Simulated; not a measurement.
System: TiCd.

Input

```
crystal:
  lattice:
    - [2.904, 0.0, 0.0]
    - [0.0, 2.904, 0.0]
    - [0.0, 0.0, 8.954]
  atoms:
    - { symbol: Ti, position: [0.0, 0.5, 0.608] }
    - { symbol: Ti, position: [0.5, 0.0, 0.392] }
    - { symbol: Cd, position: [0.0, 0.5, 0.13] }
    - { symbol: Cd, position: [0.5, 0.0, 0.87] }
basis:
  ecutwfc: 420
kpoints:
  mp_grid: { grid: [14, 14, 6] }
hamiltonian:
  xc: lda
scf:
  occupations: { method: gaussian, width: 0.1 }
output:
  forces: true
  stress: true
  eigenvalues: true
  write_density: true
  write_potential: true
  elf: true
  volumetric_format: npy
relax:
  adjacent_minimum: "off"
  f_tol: 0.005
  max_steps: 80
  cell: { stress_tol: 0.05 }
```

Command:

```sh
dft run input.yaml --threads 1 --pin off --max-ram 3072MiB --backend cpu --events-out ev --progress --plain --runs-dir out
```

Below, planes, directions and counts refer to the conventional cell (a = 2.82 Å, b = 2.82 Å, c = 8.81 Å, α = 90.00°, β = 90.00°, γ = 90.00°).

The fields are those of the run's last geometry, not of the input's.

Space group P4/nmm; computed without spin polarisation.

Level of theory: DFT LDA, scalar-relativistic, plane waves, PAW.

Question: What will maps of the valence pseudo-density and electron localisation function show?

Answer: Ti–Ti (2.78 Å): the density is about 0.23 e/Å³ at the midpoint; the ELF is about 0.25 at the midpoint: no localised pair shows between them.
Ti–Cd (3.01 Å): the density is about 0.19 e/Å³ at the midpoint; the ELF is about 0.30 at the midpoint.
Cd–Cd (3.08 Å): the density is about 0.17 e/Å³ at the midpoint; the ELF is about 0.20 at the midpoint: no shared electron pair shows on this line.

Question: Does the calculation make it a metal, or give it a gap?

Answer: It is gapless in this calculation (a metal or semimetal).

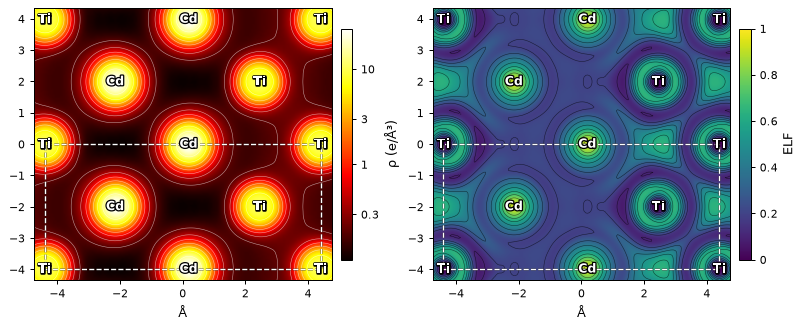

Computed valence pseudo-density and electron localisation function on the (110) plane of the conventional cell, in this order. 

Core electrons are frozen (PAW), and the valence fields are smoothed inside the atomic spheres.

Time and hardware: a run of the LDA cell relaxation behind this (4 atoms in its input) took 40 s of wall time on one thread of AMD EPYC 9R45 (Zen 5), with a peak memory of 0.65 GiB. The host was shared, and the program was a development build.
